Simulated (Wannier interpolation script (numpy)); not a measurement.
# Spin Hall conductivity of AgPd

AgPd, trigonal, space group R3̄m (No. 166), a = 2.824 Å and c = 13.903 Å. The run is a PBE calculation with spin–orbit coupling in the unnamed code; Wannier functions (6 × 6 × 6 k-points) carry it to the 72 × 72 × 72 points of the sum, with Fermi occupations at 100 K. σ^z_xy is the flow along x of spin along z, driven by a field along y. Values are in (ħ/e) S/cm and double in the other common unit, ħ/2e. Here x lies along a and z along c.

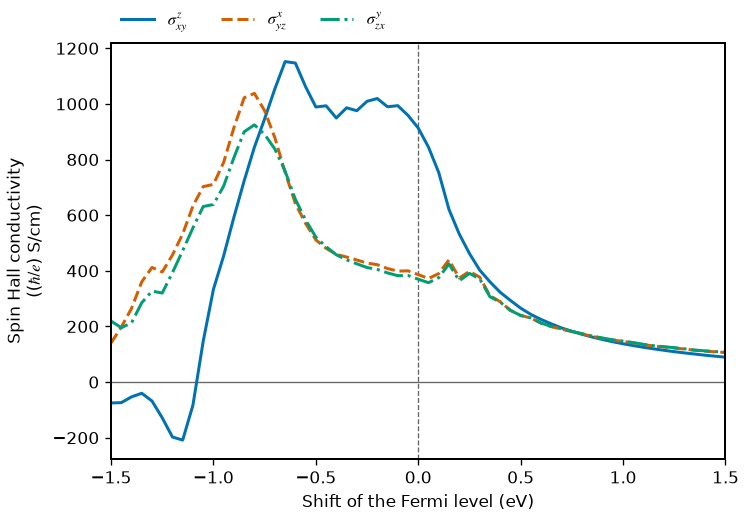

At the Fermi level the component σ^z_xy is 913 (ħ/e) S/cm. Within 0.1 eV to either side it lies between 753 and 994 (ħ/e) S/cm. σ^z_xy changes sign at about −1.10 eV. σ^z_xy lies farthest from zero at −0.65 eV, with 1150 (ħ/e) S/cm. Other potentials or Wannier functions can move such values by a tenth or more. Small kinks in the curve can come from the finite mesh. The other components shown are σ^x_yz = 386 and σ^y_zx = 370 (ħ/e) S/cm at the Fermi level, so the response depends on how spin and current lie to the crystal axes. The horizontal axis shifts the Fermi level through fixed bands, a rough stand-in for doping or alloying. What impurities add to the effect isn't part of this sum. The run says nothing on whether this crystal structure is the stable one.

Cost of the run (Wannier interpolation script, sums over meshes up to 72×72×72, PBE, spin-orbit, AgPd, 2 atoms, k-mesh 6×6×6, cutoff 420 eV): 93 s of wall time on 4 threads of Arm Neoverse V1, shared host. The earlier runs whose files it reads are not counted.
